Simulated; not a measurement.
# The crystal structure of CaSi₂

CaSi₂, hexagonal, space group P6/mmm (No. 191), a = 4.047 Å and c = 4.191 Å. Cell and atoms were relaxed with PBEsol.

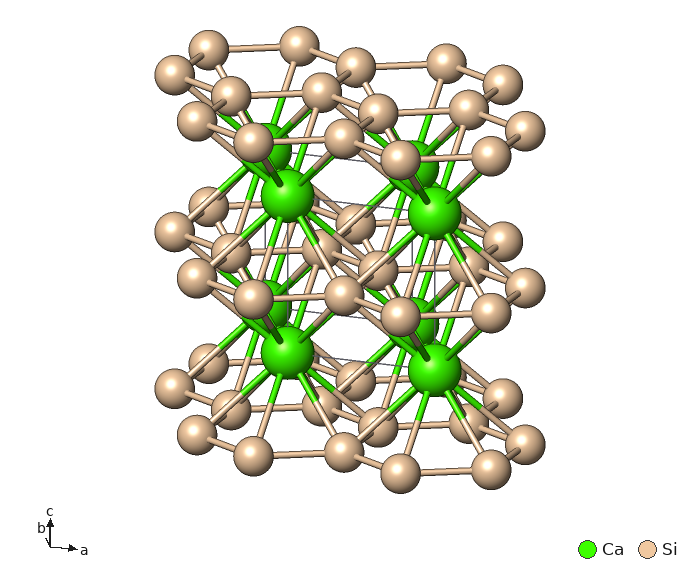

Atoms beyond the cell are drawn where they complete the neighbours of those inside.

Each Ca has twelve Si neighbours, 3.14 Å away. Each Si is bound to six Ca and three Si. Taken together, the bonds run through the whole crystal in three dimensions.

With 1 formula unit in a cell of 59.5 Å³ the density is 2.69 g/cm³. The structure is taken as given: this run doesn't tell whether it is the form that the compound takes at room conditions.

Measured cost: 2.3 s on 8 threads of AMD EPYC 9R45 (Zen 5), shared host (cell relaxation, PBEsol, CaSi2, 3 atoms, k-mesh 15×15×12, cutoff 420 eV).
